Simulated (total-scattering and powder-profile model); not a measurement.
# Reading crystallite size from peak widths: EuCuAs

EuCuAs, hexagonal, space group P6₃/mmc (No. 194); a = 4.199 Å and c = 8.334 Å (computed by DFT). The lines were simulated for Cu Kα₁ and Kα₂ radiation with everything equal but the crystallites: large ones, ones of 30 nm and 12 nm, and ones with a microstrain of 0.4 %. The left panel shows the shape that the simulation gives one line, without its neighbours; the right one shows the widths of all lines. All widths are those of the Kα₁ line alone; the Kα₂ line beside it widens the peak that is measured.

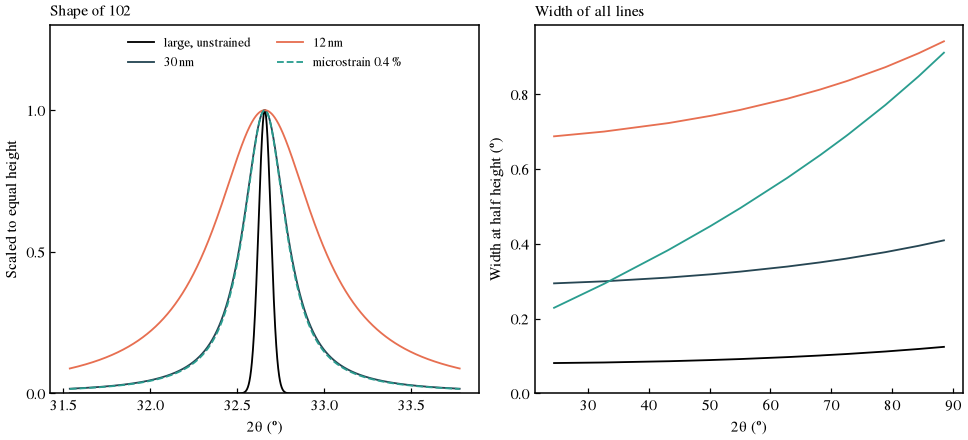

(102) at 32.7° is 0.083° wide for large, unstrained crystallites, which is the instrument's share, and 0.700° for crystallites of 12 nm. Scherrer's formula D = 0.9λ/(β cos θ), with the difference of 0.618° as β, gives 13.4 nm against the 12 nm put in; the two widths don't simply add, since the instrument's part is Gaussian and that of the size Lorentzian. Microstrain, a spread of the lattice constants, broadens lines by 4ε tan θ and so acts most at high angles (0.229° to 0.911° wide over this range at 0.4 %), while the size broadens them by 1/cos θ, nearly evenly at low angles. That difference tells the two apart.
